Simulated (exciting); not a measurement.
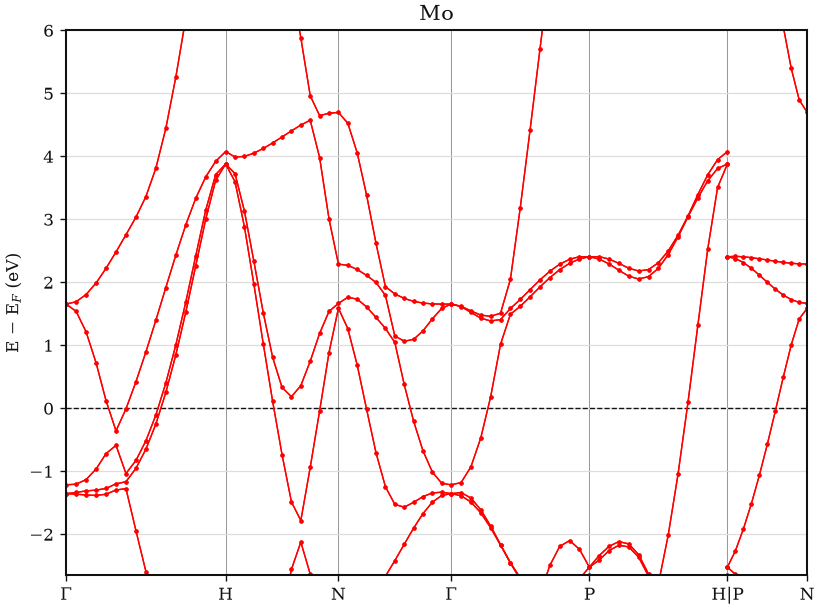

Band structure. Energies are counted from the Fermi level.

Input of the run:

```xml
<input>
  <title>Mo</title>
  <structure speciespath="./" tshift="false">
    <crystal scale="1">
      <basevect>-2.992965190616 2.992965190616 2.992965190616</basevect>
      <basevect>2.992965190616 -2.992965190616 2.992965190616</basevect>
      <basevect>2.992965190616 2.992965190616 -2.992965190616</basevect>
    </crystal>
    <species speciesfile="Mo.xml" rmt="2.3">
      <atom coord="0.000000000000 0.000000000000 0.000000000000"/>
    </species>
  </structure>
  <groundstate do="fromscratch" ngridk="9 9 9" rgkmax="9" gmaxvr="14" lmaxapw="10" lmaxmat="10" lmaxvr="8" xctype="GGA_PBE_SOL" stype="Fermi Dirac" swidth="0.00183747" nempty="20" ValenceRelativity="iora*" epsengy="1e-05" epspot="1e-05" maxscl="60" outputlevel="normal">
    <spin spinorb="true"/>
  </groundstate>
  <properties>
    <bandstructure>
      <plot1d>
        <path steps="80">
          <point coord="0 0 0" label="G"/>
          <point coord="0.5 -0.5 0.5" label="H"/>
          <point coord="0 0 0.5" label="N"/>
          <point coord="0 0 0" label="G"/>
          <point coord="0.25 0.25 0.25" label="P"/>
          <point coord="0.5 -0.5 0.5" label="H" breakafter="true"/>
          <point coord="0.25 0.25 0.25" label="P"/>
          <point coord="0 0 0.5" label="N"/>
        </path>
      </plot1d>
    </bandstructure>
    <dos nwdos="300" winddos="-0.6 0.5" inttype="tetra" ngrdos="100" nsmdos="0" lmirep="true"/>
    <chargedensityplot>
      <plot3d>
        <box grid="14 14 14">
          <origin coord="0 0 0"/>
          <point coord="1 0 0"/>
          <point coord="0 1 0"/>
          <point coord="0 0 1"/>
        </box>
      </plot3d>
    </chargedensityplot>
    <elfplot>
      <plot3d>
        <box grid="14 14 14">
          <origin coord="0 0 0"/>
          <point coord="1 0 0"/>
          <point coord="0 1 0"/>
          <point coord="0 0 1"/>
        </box>
      </plot3d>
    </elfplot>
    <exccplot>
      <plot3d>
        <box grid="14 14 14">
          <origin coord="0 0 0"/>
          <point coord="1 0 0"/>
          <point coord="0 1 0"/>
          <point coord="0 0 1"/>
        </box>
      </plot3d>
    </exccplot>
  </properties>
</input>
```

System: bcc Mo, space group Im-3m, 1 atom in the primitive cell.

exciting sodium; PBEsol, all-electron LAPW+lo, shipped species files, valence relativity iora*, spin-orbit coupling, no magnetisation, 9×9×9 k mesh, Fermi-Dirac smearing of 0.05 eV.

Does this material conduct, going by its bands?

Answer. A metal: 6 spinor bands cross the Fermi level along this path (the two partners of a degenerate pair count as two).

On which lines of the path do bands cross the Fermi level?

Answer. Bands cross the Fermi level on every line of the path.

Which levels at Γ lie nearest to the Fermi level?

Answer. At Γ the nearest levels lie 1.22 eV below and 1.65 eV above the Fermi level.

The k mesh is thin for a metal, so its Fermi level is uncertain by some hundredths of an eV.

Cost: the PBEsol band structure with spin-orbit coupling behind this took 69 s (wall time) on one thread of Arm Neoverse V2. Command: `OMP_NUM_THREADS=1 exciting_smp`. The host was shared with other jobs.
